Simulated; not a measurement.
# Lattice vibrations of Li₂S along high-symmetry lines

Li₂S in the cubic space group Fm3̄m, a = 5.567 Å. The plot shows phonons computed with LDA by finite displacements in a 3 × 3 × 3 supercell (a plane-wave cutoff of 420 eV and 6 × 6 × 6 k-points for the unit cell), at the computed lattice constants. The density of states beside it is slightly smoothed.

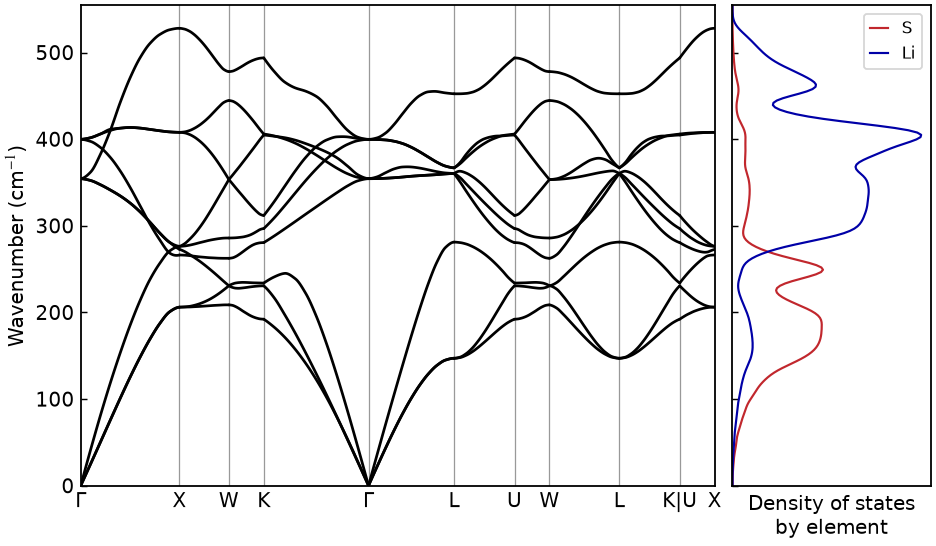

In the lowest 30 % of the frequency range S has 77 % of the density of states, in the highest quarter Li has 94 %. Half of the modes lie below 326 cm⁻¹, and the density of states is highest near 405 cm⁻¹. The slopes of the acoustic branches next to Γ give speeds of sound towards X of 4.2 km/s for the two transverse waves and 6.9 km/s for the longitudinal one. Along Γ–X, for example, the two lowest branches coincide: they are the transverse acoustic pair, which reaches 206 cm⁻¹ at X. At 300 K the thermal energy kT corresponds to 209 cm⁻¹; the harmonic heat capacity then reaches 82 % of the classical 3R per mole of atoms. The long-range electric field of longitudinal optical modes is left out; with it some optical branches would rise near Γ.

| point | frequencies (cm⁻¹) |
| --- | --- |
| Γ | 0.0 (3×), 354 (3×), 400 (3×) |
| X | 206 (2×), 266, 273, 276 (2×), 408 (2×), 528 |
| W | 209, 231 (2×), 262, 286, 353 (2×), 445, 478 |
| K | 192, 231, 234, 281, 297, 312, 405, 406, 494 |
| L | 147 (2×), 281, 360 (3×), 367 (2×), 452 |
| U | 192, 231, 234, 281, 297, 312, 405, 406, 494 |

Measured cost: 3.2 min on 1 × NVIDIA GB200 with 18 threads of Arm Neoverse V2, shared host (finite-displacement phonons and self-consistent phonons, LDA, Li2S, 3 atoms in the unit cell, k-mesh 6×6×6, cutoff 420 eV, supercell 3×3×3).
